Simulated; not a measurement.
# Band structures of GaP and InP

GaP and InP in one structure type (P6₃mc), both from an r²SCAN calculation by the program. They differ in one element alone, Ga and In, which stand in one column of the periodic table. Each panel has its zero at its own valence-band top.

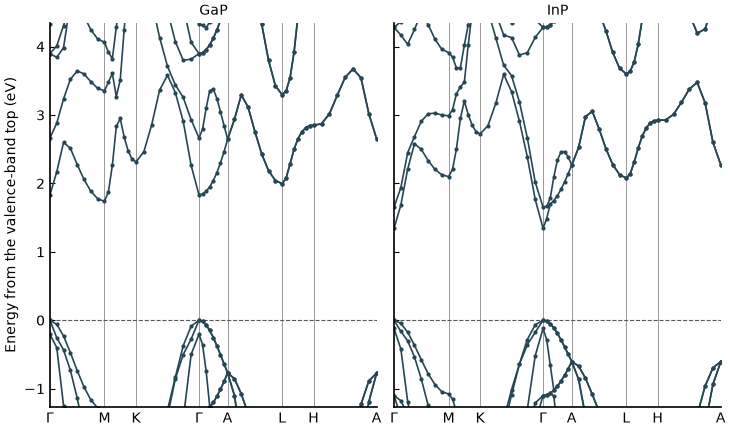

| compound | a (Å) | gap on the path (eV) | kind | valence top | conduction bottom |
| --- | --- | --- | --- | --- | --- |
| GaP | 3.80 | 1.74 | indirect | Γ | M |
| InP | 4.11 | 1.34 | direct | Γ | Γ |

From GaP to InP the gap falls, from 1.74 to 1.34 eV. GaP is indirect and InP is direct. Spin–orbit coupling is left out, which matters most for the heaviest of them.

Wall times of the underlying runs (r2SCAN, 4 atoms, cutoff 500 eV), on shared hosts:

| run | formula | k-mesh | dense mesh | hardware | wall time |
| --- | --- | --- | --- | --- | --- |
| SCF | GaP | 9×9×4 | – | 2 threads of Arm Neoverse V2 | 7.6 s |
| SCF, dense-mesh levels and bands, from a saved state | GaP | 9×9×4 | 18×18×8 | 2 threads of Arm Neoverse V2 | 35 s |
| SCF | InP | 12×12×6 | – | 2 threads of AMD EPYC 7B13 (Zen 3) | 16 s |
| SCF, dense-mesh levels and bands, from a saved state | InP | 12×12×6 | 18×18×8 | 2 threads of AMD EPYC 7B13 (Zen 3) | 45 s |
